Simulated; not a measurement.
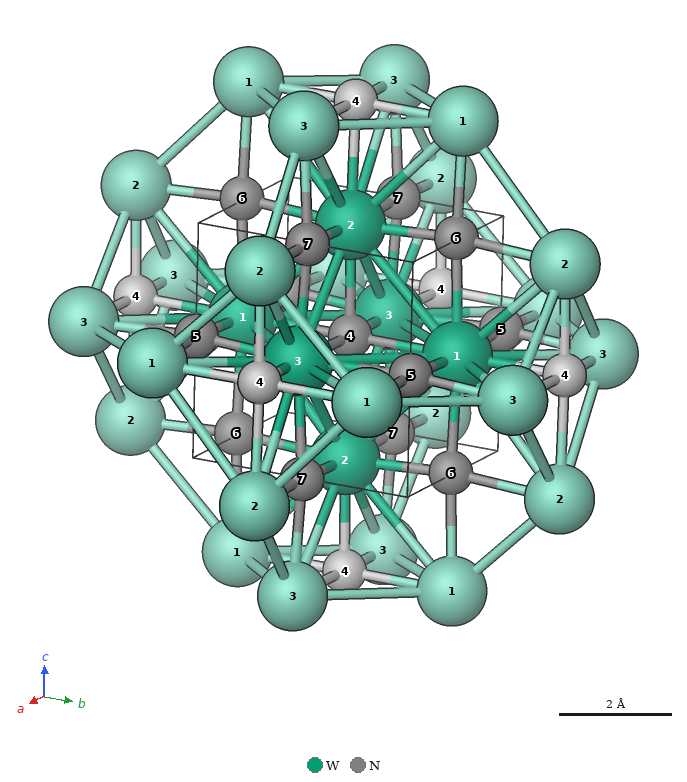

The input geometry (ball-and-stick view of the cell of the calculation, set on other vectors, seen slightly off an axis; neighbours outside the cell are drawn fainter; atoms are numbered from 1 in the order of the input). An atom can appear more than once, as a periodic image.

Single-point calculation of W3N4

System: W3N4 (P1, 7 atoms in the cell).
Method: DFT, PBEsol, plane waves, PAW, no spin polarisation.

The structure derives from an entry of the Crystallography Open Database. Some settings of this run were made unusual or wrong on purpose. Figures and captions count atoms from 1; the log counts them from 0 in places.

The input:
```yaml
crystal:
  lattice:
    - [4.2812886111, 0.1254474414, -0.1817810988]
    - [0.1254474414, 4.1001456015, 0.0323315095]
    - [-0.1817810988, 0.0323315095, 4.1882630661]
  atoms:
    - { symbol: W, position: [0.4972661545, 0.4963065421, -0.0080034745] }
    - { symbol: W, position: [0.0218588166, 0.5018233869, 0.5000246208] }
    - { symbol: W, position: [0.5064284111, 0.0029637606, 0.5203628702] }
    - { symbol: "N", position: [0.49686706, 0.4881433232, 0.4957960925] }
    - { symbol: "N", position: [0.4794302461, 0.0040982038, -0.0043402722] }
    - { symbol: "N", position: [-0.0019679092, 0.4901703341, 0.0124315831] }
    - { symbol: "N", position: [0.000117221, 0.0164944493, 0.4837285801] }
basis:
  ecutwfc: 420
kpoints:
  mp_grid: { grid: [10, 10, 10] }
hamiltonian:
  xc: pbesol
scf:
  occupations: { method: fixed }
  max_iter: 50
output:
  forces: true
  eigenvalues: true
  stress: true
```

Machine: 2 threads of Intel Xeon @ 2.70GHz, 189 GiB of memory available, shared host.

Run as:
```bash
dft run input.yaml --threads 2 --pin off --max-ram 5120MiB --backend cpu --events-out ev --progress --plain --runs-dir out
```

Output:
```
Engine: dft, x86_64-unknown-linux-gnu
Pseudopotentials: kind: paw
Pseudopotential: W, paw, valence charge 14, recommended cutoff 420 eV (normal), W.paw
Pseudopotential: N, paw, valence charge 5, recommended cutoff 420 eV (normal), N.paw
Functional definition: PBEsol
  exchange = pbesol_x
  correlation = pbesol_c
Crystal: 7 atoms, lattice volume = 73.313 Å³
Basis set: ecut = 420 eV, 1431 PW (Γ), exchange–correlation on 60×60×60 points (8 copies of the dense FFT grid, shifted against one another)
Bands: 38, of which v1, the nominal top of the filled ones, is band 31 counted from 1 (30 counted from 0)
Symmetry: 1 space group operations
Space group: P1 (ITA 1), of the structure as read, at distance tolerance 4.2e-5 Å
k-points: 504 of 1000 (time reversal used)
Non-local potential: W, projectors of the file, l = 0: 3, l = 1: 2, l = 2: 2, l = 3: 1
Non-local potential: N, projectors of the file, l = 0: 2, l = 1: 2, l = 2: 1
PAW form: soft (Blöchl's): semilocal exchange-correlation on the pseudo side does not see the compensation charge
PAW frozen core: W, regenerated for the run's functional, and the local potential with it (the file was generated under x = pbe(κ = 0.804, μ = 0.2195149727645171), c = pbe(β = 0.06672455060314922))
PAW frozen core: N, regenerated for the run's functional, and the local potential with it (the file was generated under x = pbe(κ = 0.804, μ = 0.2195149727645171), c = pbe(β = 0.06672455060314922))
PAW one-centre angular grid: W, 590 points (default); XC on 64 Gauss nodes
PAW one-centre angular grid: N, 110 points (default); XC on 64 Gauss nodes
Initial density: superposition of atomic densities (neutral atoms: chi_scale 0, normalization atom), corrected by the library's trained network
Initial wavefunctions: pseudopotential atomic-orbital guess
Functional: x = pbesol(κ = 0.804, μ = 0.12345679012345678), c = pbesol(β = 0.046)
SCF iter   1: F=—  HF=-32284.211661 eV  |F-HF|=—  |Δ(HF+E_count)|=         —  Δρ=1.95e-2  dr2=2.71e-1  ethr=1.77e-3  ⟨swp⟩=4.8  Hψ=71147  notcnv=0  defer=2287
preconditioner: auto → Resta (q_TF=auto, 2.653 Å⁻¹)  ε∞=10.1  [insulator: Δε(μ)=0.000 eV  Ē_g=8.866 eV  n_scr=24 (ndim 8)  ℏωp=26.7 eV  f_vac=0.015  ε∞_Penn≈10.1]
SCF iter   2: F=—  HF=-32284.161084 eV  |F-HF|=—  |Δ(HF+E_count)|=   5.06e-2  Δρ=8.66e-3  dr2=3.08e-2  ethr=4.36e-4  ⟨swp⟩=2.5  Hψ=30800  notcnv=0  defer=2480
SCF iter   3: F=—  HF=-32284.154725 eV  |F-HF|=—  |Δ(HF+E_count)|=   6.36e-3  Δρ=4.18e-3  dr2=9.69e-3  ethr=4.97e-5  ⟨swp⟩=2.0  Hψ=25954  notcnv=0  defer=2520
SCF iter   4: F=—  HF=-32284.152073 eV  |F-HF|=—  |Δ(HF+E_count)|=   2.65e-3  Δρ=7.09e-4  dr2=3.76e-4  ethr=1.56e-5  ⟨swp⟩=2.9  Hψ=33993  notcnv=0  defer=2520
SCF iter   5: F=—  HF=-32284.152013 eV  |F-HF|=—  |Δ(HF+E_count)|=   6.09e-5  Δρ=3.52e-4  dr2=1.55e-4  ethr=6.06e-7  ⟨swp⟩=2.0  Hψ=27884  notcnv=0  defer=2514
SCF iter   6: F=—  HF=-32284.151990 eV  |F-HF|=—  |Δ(HF+E_count)|=   2.28e-5  Δρ=1.56e-4  dr2=3.21e-5  ethr=2.50e-7  ⟨swp⟩=2.3  Hψ=24716  notcnv=0  defer=1065
SCF iter   7: F=—  HF=-32284.152012 eV  |F-HF|=—  |Δ(HF+E_count)|=   2.21e-5  Δρ=6.18e-5  dr2=3.29e-6  ethr=5.17e-8  ⟨swp⟩=2.0  Hψ=27970  notcnv=0  defer=852
SCF iter   8: F=—  HF=-32284.152013 eV  |F-HF|=—  |Δ(HF+E_count)|=   1.22e-6  Δρ=3.01e-5  dr2=8.78e-7  ethr=5.31e-9  ⟨swp⟩=2.0  Hψ=26851  notcnv=0  defer=853
SCF iter   9: F=—  HF=-32284.152013 eV  |F-HF|=—  |Δ(HF+E_count)|=   2.53e-7  Δρ=1.36e-5  dr2=1.46e-7  ethr=1.42e-9  ⟨swp⟩=2.0  Hψ=27303  notcnv=0  defer=854
SCF iter  10: F=-32284.152013 eV  HF=-32284.152013 eV  |F-HF|=1.90e-8  |Δ(HF+E_count)|=   7.63e-8  Δρ=4.54e-6  dr2=1.46e-8  ethr=1.61e-10  ⟨swp⟩=13.1  Hψ=86316  notcnv=0
SCF 1 converged in 10 iterations: F = -32284.152013 eV  dr2 = 1.46e-8
  greatest PAW one-centre occupation: 1.000 electrons in one spin orbital (limit 2), on the W atom at site 1 (counted from 0), in its partial waves of l = 0
```

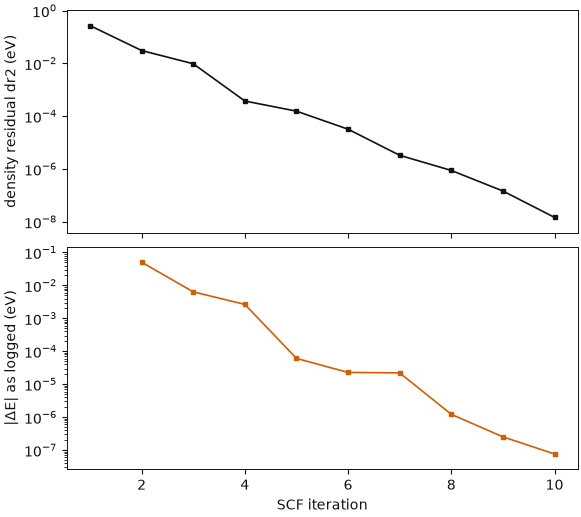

Convergence of the self-consistent field: density residual dr2 and size of the energy change against the SCF iteration. The residual falls at every step.

```
SCF converged after 10 iterations
Free energy (F): -32284.152013 eV
Harris-Foulkes:  -32284.152013 eV  (|F-HF|=1.90e-8)
Internal energy: -32284.152013 eV  (E = F + TS)
E sigma→0 (E₀):  -32284.152013 eV
Fermi energy:    20.508251 eV
--- Per-component energies (eV) ---
  E_band       = -273.191015
  E_kinetic    = 1883.777476
  E_local      = -2950.823704  (includes V_loc(G=0)·N_el)
  E_nonlocal   = 190.986552
  E_hartree    = 1041.462926
  E_xc         = -1035.286583
  E_vxc        = -1021.951304  (∫ρ·V_xc dr)
  E_paw        = -25798.079214  (= ΣΔE_a)
  E_vpaw       = -458.103951  (= ΣTr[D̂ρ^β])
  E_aug_tail   = 0.000191  (compensation charges beyond the density's cutoff)
  E_ewald      = -5616.967430
  E_core_change = 0.777772  (= ΣΔE_core)
  E_smearing   = -0.000000  (= −TS)
  E_closure    = -0.000000  (closes the sum)
  Σ components = -32284.152013   (vs F -32284.152013, Δ=0.00e0)
--- Forces (eV/Å), atoms counted from 1 ---
  atom   1  W     -0.68182725     0.45354947    -1.04866225
  atom   2  W      0.65427783     0.62853944     0.80210171
  atom   3  W     -0.50411914    -1.44947200     0.41987945
  atom   4  N      1.17335665     1.19740559    -1.22701918
  atom   5  N      0.41629088    -0.43974546     1.14278559
  atom   6  N     -0.31854092     0.36793989    -0.53561673
  atom   7  N     -0.73946002    -0.75821229     0.44654404
  max |Σ_I F_I| component: 2.20e-5 eV/Å
--- Stress (GPa, compression-positive) ---
       -9.806250      -0.911412       1.500503
       -0.911412      18.204441      -1.333699
        1.500503      -1.333699       4.571403
  P = ⅓ Tr σ = 4.3232 GPa (43.232 kbar)
--- Band table (eV; the first three rows and the last of 504) ---
  k-point 0: bands = ["-56.4017", "-56.3282", "-56.3125", "-21.1514", "-21.0707", "-20.9351", "-20.7259", "-20.6424", "-20.5274", "-20.4777", "-20.4343", "-20.3052", "-0.1018", "1.8817", "2.8697", "3.2374", "12.4085", "12.6054", "12.8798", "13.4779", "13.6725", "13.9769", "14.6656", "14.9635", "15.2821", "15.4925", "15.8251", "15.9950", "16.7406", "17.0175", "17.3182", "17.8338", "18.4866", "18.9664", "19.1376", "19.3744", "20.4750", "21.6976"]
  k-point 1: bands = ["-56.4002", "-56.3285", "-56.3137", "-21.1428", "-21.0581", "-20.9285", "-20.7255", "-20.6452", "-20.5318", "-20.4863", "-20.4415", "-20.3187", "-0.0226", "1.9448", "2.8963", "3.2864", "12.2992", "12.4343", "12.8268", "13.3207", "13.5353", "13.9182", "14.4285", "14.9908", "15.2288", "15.4718", "15.7059", "16.0103", "16.5095", "16.7242", "17.0966", "18.0612", "18.6176", "19.0727", "19.3918", "19.9263", "20.7126", "21.7033"]
  k-point 2: bands = ["-56.3958", "-56.3297", "-56.3168", "-21.1197", "-21.0213", "-20.9092", "-20.7238", "-20.6540", "-20.5477", "-20.5086", "-20.4639", "-20.3517", "0.1952", "2.1176", "2.9396", "3.4495", "11.6995", "12.3013", "12.6771", "12.9737", "13.2960", "13.4753", "13.9268", "14.2815", "15.1460", "15.6706", "15.7737", "16.2571", "16.3690", "16.4390", "16.8610", "18.0788", "18.9991", "19.4072", "19.8803", "20.9099", "21.0836", "21.6538"]
  k-point 503: bands = ["-56.3681", "-56.3432", "-56.3305", "-21.4022", "-21.0760", "-20.9861", "-20.9094", "-20.5137", "-20.4358", "-20.4023", "-20.3646", "-20.3005", "2.7992", "4.3314", "4.5815", "4.8008", "8.3550", "8.4065", "8.6953", "10.4805", "11.0967", "11.1906", "11.2662", "11.3553", "11.9007", "12.4467", "16.0251", "16.8234", "19.1461", "19.7206", "20.5083", "20.8351", "21.2213", "21.6207", "21.9476", "21.9951", "22.1104", "24.2877"]
```

What the run reported:

| quantity | value |
| --- | --- |
| outcome | converged |
| space group (tolerance 0.01 Å) | P1 (1) |
| electrons treated | 62 |
| free energy | −32284.1520 eV |
| Fermi energy | 20.508 eV |
| gap on the k-point mesh | none (metallic) |
| pressure | 4.32 GPa |
| largest force (length of the vector) | 2.078 eV/Å |
| wall time | 74 s (CPU time 2.4 min) |
| peak memory | 1.1 GiB |

Diagnosis:

The input was spoiled on purpose: fixed occupations whatever the gap (`scf.occupations`). Fixed occupations are valid only where a gap stays open. The run converged all the same; its numbers are those of the faulty input and shouldn't be used. Warnings of the run: filled and empty bands overlap.
